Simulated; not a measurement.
# H_i (bond centre, by O) in CaO (Fm-3m), charge +1, part 2 of 2

Wanted: the geometry of H_i (bond centre, by O) at charge +1 in CaO (Fm-3m), and the states that it brings. We take a cell of 54 host atoms with 1 H put in.

Plane-wave PAW DFT, r2SCAN and PBEsol; relaxation and single points of a defect supercell at fixed charge in a uniform background.

So far: Set-up; Geometry, r2SCAN.

**3. Single point on the relaxed structure**

Level of this step: plane-wave PAW DFT, r2SCAN; single point of a charged defect supercell on the structure relaxed with r2SCAN; PAW set soft_1.

Defect states can disperse in a cell of this size, so the energy is taken again at a 2×2×2 shifted mesh, on the relaxed structure. This run also reports how far each state near the gap is spread.

The sampling is now a 2×2×2 shifted mesh.

The input, qp1.point/input.yaml:

```yaml
crystal:
  checkpoint: "../qp1.relax.run"
  host: checkpoint
total_charge: 1
basis:
  ecutwfc: 500
  xc_grid: 2
hamiltonian:
  xc: r2scan
  pseudopotentials: { kind: paw, paw: { folder: soft_1 } }
kpoints:
  mp_grid: { grid: [2, 2, 2], shift: [0.5, 0.5, 0.5] }
scf:
  occupations: { method: fermi_dirac, width: 0.01 }
  max_iter: 60
output:
  forces: true
  eigenvalues: true
  charged_corrections:
    epsilon: 3.85
    static_epsilon: 16.67
    defect_position: [0.416667, 0.583333, 0.583333]
  eigenstates: { localisation: true }
  populations: true
  band_densities: [{ bands: [v1, v1] }, { bands: [c1, c1] }]
  write_density: true
  write_potential: true
  volumetric_format: npy
checkpoint:
  read: "../qp1.relax.run"
  write: "../qp1.point.run"
  compress: false
  write_wavefunctions: false
  write_every: 100000
```

Launch:

```bash
$ dft run input.yaml --threads 4 --pin off --max-ram 7536MiB --backend cpu --events-out ev --progress --plain --runs-dir out
```

Numbers of over 12 decimals in the logs are rounded to 6 here.

The program printed:

```text
[...]
crystal.checkpoint: the structure is that of <dir>, a `relax` run, at its step 10: its result, under r2scan at a charge of 1 e; 55 atoms read, 0 with a starting moment; crystal.structure_sha256 for this input is
[...]
Crystal: 55 atoms, lattice volume = 744.345 Å³
Basis set: ecut = 500 eV, 18883 PW (Γ), exchange–correlation on 150×150×150 points (8 copies of the dense FFT grid, shifted against one another)
Bands: 271, of which v1, the nominal top of the filled ones, is band 216 counted from 1 (215 counted from 0)
Symmetry: 1 space group operations
[...]
k-points: 4 of 8 (time reversal used)
[...]
SCF iter   6: F=-64665.150065 eV  HF=-64665.150065 eV  |F-HF|=1.29e-8  |Δ(HF+E_count)|=   3.18e-8  Δρ=2.15e-6  dr2=2.38e-8  dr2_τ=3.64e-9  ethr=2.31e-11  ⟨swp⟩=20.5  Hψ=9182  notcnv=0
SCF 1 converged in 6 iterations: F = -64665.150065 eV  dr2 = 2.38e-8
[...]
SCF converged after 6 iterations
Free energy (F): -64665.150065 eV
[...]
Internal energy: -64665.150065 eV  (E = F + TS)
E sigma→0 (E₀):  -64665.150065 eV
Fermi energy:    9.631533 eV
[...]
--- Forces (eV/Å), atoms counted from 1 ---
  atom   1  Ca     0.00352728    -0.00099008    -0.00082561
  atom   2  O      0.00222675     0.00148238     0.00203806
  [... 9 atoms left out ...]
  atom  12  O      0.00566789    -0.00045671    -0.00254869
  [... 3 atoms left out ...]
  atom  16  O      0.00550089    -0.00219702    -0.00062541
  [... 11 atoms left out ...]
  atom  28  O     -0.01716578    -0.02134395    -0.02221274
  atom  29  Ca     0.00262901     0.00031907     0.01597716
  atom  30  O      0.01257775     0.01001326    -0.00219928
  [... 2 atoms left out ...]
  atom  33  Ca     0.00408224     0.01494173    -0.00038805
  atom  34  O      0.01069108    -0.00231049     0.00933920
  atom  35  Ca    -0.01821058    -0.00498030    -0.00498716
  [... 11 atoms left out ...]
  atom  47  Ca    -0.00517945    -0.01842124    -0.00593208
  [... 7 atoms left out ...]
  atom  55  H      0.01445712     0.01326534     0.01562817
  max |Σ_I F_I| component: 6.05e-2 eV/Å
--- Charged-cell corrections in eV (Makov–Payne, q = +1.000 e, ε = 3.850 of the electrons, 16.670 with the ions) ---
[...]
E_corr1          = +0.595995  (monopole, q²α_M/2εL)
  F Makov-Payne    = n/a  (the rows are of the electrons' constant alone; dft place-levels tells what screens the charge)
[...]
--- Band table (eV) ---
[...]
[... further k-points left out ...]
--- Löwdin populations: 55 sites ---
  site symbol       q [e]
     0     Ca      8.3299
     1      O      7.3640
  [... 9 atoms left out ...]
    11      O      7.3639
  [... 3 atoms left out ...]
    15      O      7.3639
  [... 11 atoms left out ...]
    27      O      7.0295
    28     Ca      8.3264
    29      O      7.3548
  [... 2 atoms left out ...]
    32     Ca      8.3264
    33      O      7.3549
    34     Ca      8.3151
  [... 11 atoms left out ...]
    46     Ca      8.3151
  [... 7 atoms left out ...]
    54      H      0.7182
  spilling = 0.018167 (of n_electrons = 432.000000)
--- Band densities, each state counted as filled ---
  window                                       electrons  max residual (eV)  cut levels
  bands: [v1, v1]                               2.000000             2.2e-9           1
  bands: [c1, c1]                               2.000000             3.5e-4           0
```

Run time: 2 min. Hardware: 4 threads of Arm Neoverse V1, shared host; peak memory 4.7 GiB.

Under r2SCAN at a 2×2×2 shifted mesh the largest force component on this structure is 0.02 eV/Å.

States next to the filling edge at the first k-point, on the run's own zero (eigenstates.tsv). The participation number counts the atoms that a state is spread over, of 55; bands count from 0.

```
spin  band  energy (eV)  occupation  participation  largest share on  share
both   210        7.118        2.00           20.7                O4   0.07
both   211        7.126        2.00           18.9               O54   0.11
both   212        7.126        2.00           18.9               O54   0.11
both   213        7.238        2.00           24.2                O2   0.07
both   214        7.385        2.00           25.5                O2   0.06
both   215        7.385        2.00           25.5                O2   0.06
both   216       12.065        0.00           41.0               H55   0.06
both   217       12.150        0.00           46.2              Ca15   0.03
both   218       12.150        0.00           46.2              Ca39   0.03
both   219       12.617        0.00           45.5              Ca11   0.03
both   220       12.617        0.00           45.3              Ca47   0.03
```

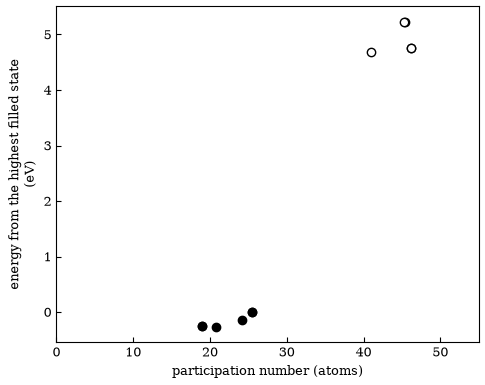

States next to the filling edge at the first k-point: energy against spread. Filled marks are occupied, open marks empty.

Under r2SCAN at the first k-point of a 2×2×2 shifted mesh, the highest filled state is spread over 25 of 55 atoms, and the lowest empty one, 4.68 eV above it, is spread over 41 of 55 atoms.

Löwdin populations of the atoms near the centre, and their excess over far atoms of the same element, which can also hold differences between inequivalent host sites (the log counts sites from 0):

```
atom  distance from the centre (Å)  electrons  excess
 H55                          1.00      0.718       -
 O28                          1.17      7.029  -0.335
Ca35                          1.38      8.315  -0.020
 O30                          2.61      7.355  -0.010
 O34                          2.62      7.355  -0.009
 O12                          2.69      7.364  -0.001
 O16                          2.69      7.364  -0.001
Ca29                          2.74      8.326  -0.008
```

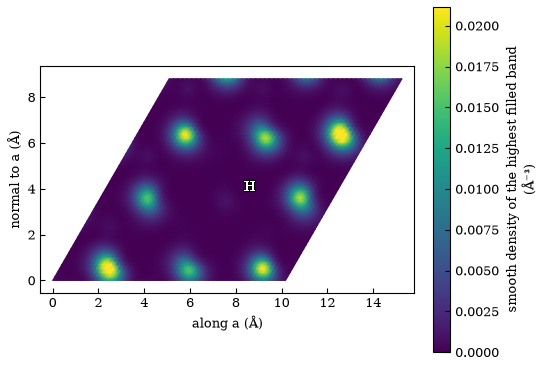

Smooth density of the highest filled band in the ac plane at fractional y = 0.583, through the centre, with atoms of H within 0.45 Å of it.

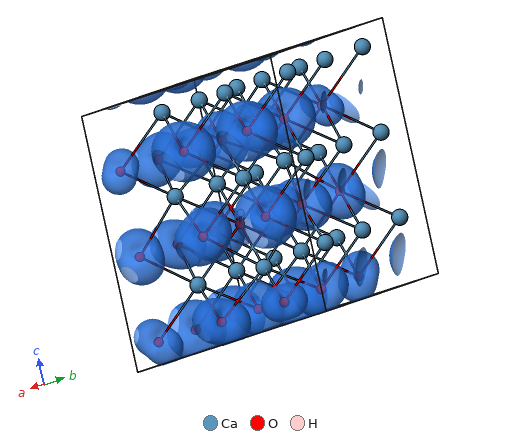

Surface of smooth density of the highest filled band = 0.0076 Å⁻³, which holds about 70 % of the integral of its size.

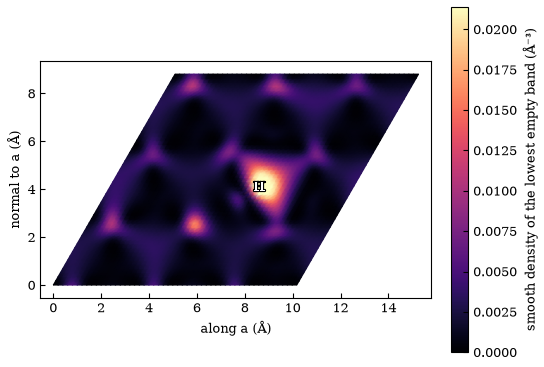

Smooth density of the lowest empty band in the ac plane at fractional y = 0.583, through the centre, with atoms of H within 0.45 Å of it.

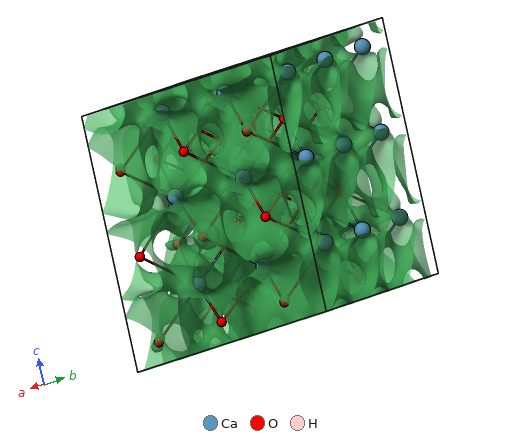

Surface of smooth density of the lowest empty band = 0.0025 Å⁻³, which holds about 70 % of the integral of its size.

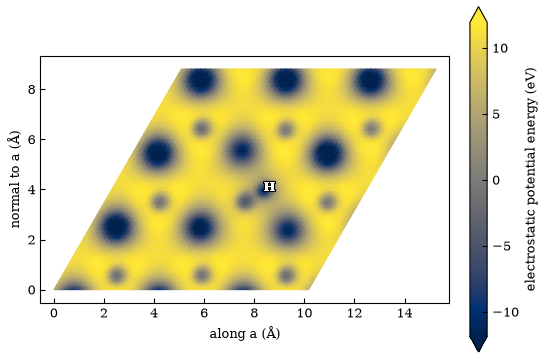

Electrostatic potential energy in the ac plane at fractional y = 0.583, through the centre, with atoms of H within 0.45 Å of it. With pseudopotentials it is smooth inside the atoms' cores, unlike the true potential.

**4. Single point, PBEsol**

PBEsol on the same structure is run to see how far the result rests on the functional, though not on the errors that semilocal functionals share; the sampling changes too, to one point at (¼, ¼, ¼), so differences hold both changes.

The sampling is now one point at (¼, ¼, ¼).

The input, qp1.pbesol/input.yaml:

```yaml
crystal:
  checkpoint: "../qp1.relax.run"
  host: checkpoint
total_charge: 1
basis:
  ecutwfc: 420
  xc_grid: 2
hamiltonian:
  xc: pbesol
  pseudopotentials: { kind: paw, paw: { folder: soft_1 }, xc_functional: pbe }
kpoints:
  mp_grid: { grid: [1, 1, 1], shift: [0.25, 0.25, 0.25] }
scf:
  occupations: { method: fermi_dirac, width: 0.01 }
  max_iter: 60
output:
  forces: true
  eigenvalues: true
  charged_corrections:
    epsilon: 3.85
    static_epsilon: 16.67
    defect_position: [0.416667, 0.583333, 0.583333]
checkpoint:
  write: "../qp1.pbesol.run"
  compress: false
  write_wavefunctions: false
  write_every: 100000
```

The program printed:

```text
[...]
Crystal: 55 atoms, lattice volume = 744.345 Å³
Basis set: ecut = 420 eV, 14361 PW (Γ), exchange–correlation on 144×144×144 points (8 copies of the dense FFT grid, shifted against one another)
Bands: 271, of which v1, the nominal top of the filled ones, is band 216 counted from 1 (215 counted from 0)
Symmetry: 1 space group operations
[...]
k-points: 1
[...]
SCF iter   1: F=—  HF=-63713.246922 eV  |F-HF|=—  |Δ(HF+E_count)|=         —  Δρ=1.10e-1  dr2=8.42e1  ethr=3.10e-3  ⟨swp⟩=11.0  Hψ=1485  notcnv=0  defer=22
[...]
SCF iter   5: F=—  HF=-63693.010861 eV  |F-HF|=—  |Δ(HF+E_count)|=   4.84e-2  Δρ=3.51e-3  dr2=6.58e-2  ethr=4.64e-5  ⟨swp⟩=4.0  Hψ=572  notcnv=0  defer=28
[...]
Fermi energy:    9.601433 eV
[...]
--- Forces (eV/Å), atoms counted from 1 ---
  atom   1  Ca    -0.00043377    -0.00423737    -0.00512116
  atom   2  O     -0.00277432    -0.00046080     0.00038359
  [... 9 atoms left out ...]
  atom  12  O      0.00829962     0.00087297     0.00103533
  [... 3 atoms left out ...]
  atom  16  O      0.00817439     0.00159226     0.00129032
  [... 11 atoms left out ...]
  atom  28  O     -0.42064296    -0.42345363    -0.42202860
  atom  29  Ca     0.00425599     0.00355479    -0.00687923
  atom  30  O     -0.00386079    -0.00690330     0.00587124
  [... 2 atoms left out ...]
  atom  33  Ca     0.00566515    -0.00754134     0.00199424
  atom  34  O     -0.00536024     0.00529001    -0.00707767
  atom  35  Ca     0.04131456    -0.01707398    -0.01682403
  [... 11 atoms left out ...]
  atom  47  Ca    -0.01685252     0.04155332    -0.01784456
  [... 7 atoms left out ...]
  atom  55  H      0.42280356     0.42137977     0.42165376
  max |Σ_I F_I| component: 1.36e-5 eV/Å
[...]
E_corr1          = +0.595995  (monopole, q²α_M/2εL)
[...]
--- Band table (eV) ---
[...]
[key lines of the parts left out:]
SCF converged after 12 iterations
Free energy (F): -63693.002017 eV
```

The job ended after 25 s (4 threads; peak memory 1.3 GiB; 93 s of CPU time).

Under PBEsol at one point at (¼, ¼, ¼) the largest force component on this structure is 0.42 eV/Å, so it isn't at rest in these settings. Filled and empty levels lie 4.04 eV apart, against 4.67 eV under r2SCAN at the same k-points.

From the caveats of place-levels on the r2SCAN run of this state at a 2×2×2 shifted mesh, each cut to its opening words:

- charge +1: it parts from the run at its places by a charge that spreads by about 3.1 Å along one vector (1.4 Å or more is wide), by its potential at epsilon 3.85, taken [...]
- charge +1: its alignment with the host at atomic sites is doubtful: the cell is too small to show whether the defect's potential has decayed: take a larger one

**5. What came out**

* charge: +1
* total moment: none, the run has no spin polarisation
* energy gained in the first finished relaxation of this state as set up: 6.77 eV, from the start as set up
* largest displacement from the places given at the start (r2SCAN): 1.00 Å
* neighbours of H55 (r2SCAN): O 0.96, Ca 2.18, Ca 2.18, Ca 2.18, O 2.58, O 2.59, O 2.59 Å
* highest filled state at the first k-point: spread over 25 of 55 atoms
* lowest empty state at the first k-point: 4.68 eV above it, spread over 41 of 55 atoms

In words: At charge +1 the cell relaxes by 6.77 eV from its start (a figure that depends in part on that start) in its first finished relaxation; after the last one (r2SCAN) atoms stand up to 1.00 Å from the places given at the start; at the first k-point the highest filled state is spread over 25 of 55 atoms and the lowest empty one lies 4.68 eV above it. place-levels (r2SCAN) holds charge +1 at 0 μB, and puts (+1/0) at 3.85 eV (no change of the lowest state) above the valence top, with a gap of 4.20 eV. The energy fell by 6.767 eV from the randomly displaced start; against the sites as typed, H55 ends farthest off, by 1.00 Å, once the mean shift is taken out. H55 ends 1.00 Å from where it was put, so the defect's name tells the start alone. Against a neutral run at the same places, place-levels reads the difference in charge as wide (3.15 Å where it is widest against the cell, wide from 1.44 Å); the carrier so read can be that of either run. What this leaves open: r2SCAN makes the gap too small and tends to spread out bound carriers.

[Logs are printed without paths, hosts, clocks, repeated set-up lines and the standing remarks that a program may print on its own settings, such as how far it seeks lower states.]

[Hosts, paths, dates, database ids (printed as entryN), source tags and the programs' standing remarks are cut or masked in the printed files.]

[A defect's name tells the site on which it was built; relaxed atoms can leave that site.]

[For some hosts the program warned that the k-mesh of the response run may be too coarse for force constants and the static dielectric constant; such warnings are not shown here.]
